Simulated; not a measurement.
# MoSe2 (P6_3/mmc): mode 15 against volume, fitted and tested on a withheld row

The database entry behind the starting cell has ideal inner coordinates that were not refined, so it need not match the best structure at ambient conditions.

System: MoSe2 (P6_3/mmc), 4 Se and 2 Mo in the cell. From the study “Phonons of MoSe2 (P6_3/mmc) against volume”.

Method: DFT PBE+D3(BJ), scalar-relativistic, plane waves, PAW; PAW set soft_1. Settings shared by all rows: cutoff 420 eV. These are harmonic frequencies at zero temperature: anharmonic shifts, linewidths and thermal expansion are left out. Only the zone centre was solved, so an instability at another wavevector cannot show here.

Without the LO-TO term; each mode is tracked from rest by its pattern, and modes that stay within 0.3 cm⁻¹ of each other stand once; shape and atoms are relaxed in each cell where symmetry leaves them free.

Computed values, one withheld:

```csv
volume (Å³/atom),mode 15 (cm⁻¹)
17.758,293.29
18.153,290.70
18.548,288.30
18.942,286.12
19.337,284.17
19.534,283.29
19.732,?
20.126,281.08
20.521,279.96
20.915,279.12
```

Q: What mode 15 should the row at volume = 19.732 Å³/atom hold? Fit a suitable law to the other rows.

**Law.** A mode obeys ln ω = const − γ ln V where its Grüneisen parameter γ is constant; over this range γ drifts, so a cubic in u = ln(V/19.534) is fitted. In symbols, ln ω = c0 + c1 u + c2 u² + c3 u³, with mode 15 in cm⁻¹.

**Fit.** Least squares on 9 rows gives c0 = 5.6465, c1 = -0.29475, c2 = 0.95701 and c3 = 2.41705.

```csv
volume (Å³/atom),ln ω,computed,fit,computed − fit
17.758,5.6812,293.29,293.301,-0.011
18.153,5.6723,290.70,290.703,-0.003
18.548,5.6640,288.30,288.299,0.001
18.942,5.6564,286.12,286.119,0.001
19.337,5.6496,284.17,284.173,-0.003
19.534,5.6465,283.29,283.298,-0.008
20.126,5.6386,281.08,281.074,0.006
20.521,5.6346,279.96,279.943,0.017
20.915,5.6316,279.12,279.109,0.011
```

At u = 0 the slope gives γ = −c1 = 0.295, and γ changes by −2 c2 = -1.91 per unit of ln V.

**Prediction.** At volume = 19.732 Å³/atom, the fit gives ln ω = 5.6436, so the law predicts 282.485 cm⁻¹. The computed value is 282.50 cm⁻¹, 0.015 above the prediction (under 0.1 % of it). The row lies between fitted rows, so this is an interpolation.

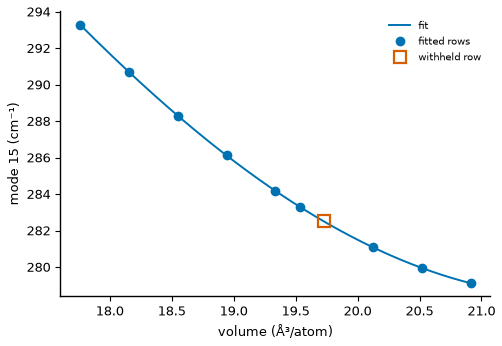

The rows, the fitted law and the withheld row.

Measured cost of this study's runs, whether or not they are used above (PBE+D3(BJ), MoSe2, 6 atoms, cutoff 420 eV), all on 4 threads of Intel Xeon Platinum 8488C (Sapphire Rapids), shared host:

| run | k-mesh | runs | wall time |
| --- | --- | --- | --- |
| cell relaxation | 9×9×2 | 2 | 9.9 to 13 s each |
| cell relaxation | 12×12×3 | 10 | 5.7 to 22 s each |
| DFPT phonons and Raman tensors | 12×12×3 | 1 | 18 min |
| DFPT phonons | 12×12×3 | 9 | 2.4 to 3.1 min each |

[Logs are printed without paths, hosts, clocks, repeated set-up lines and the standing remarks that a program may print on its own settings, such as how far it seeks lower states.]

[Hosts, paths, dates, database ids (printed as entryN), source tags and the programs' standing remarks are cut or masked in the printed files.]
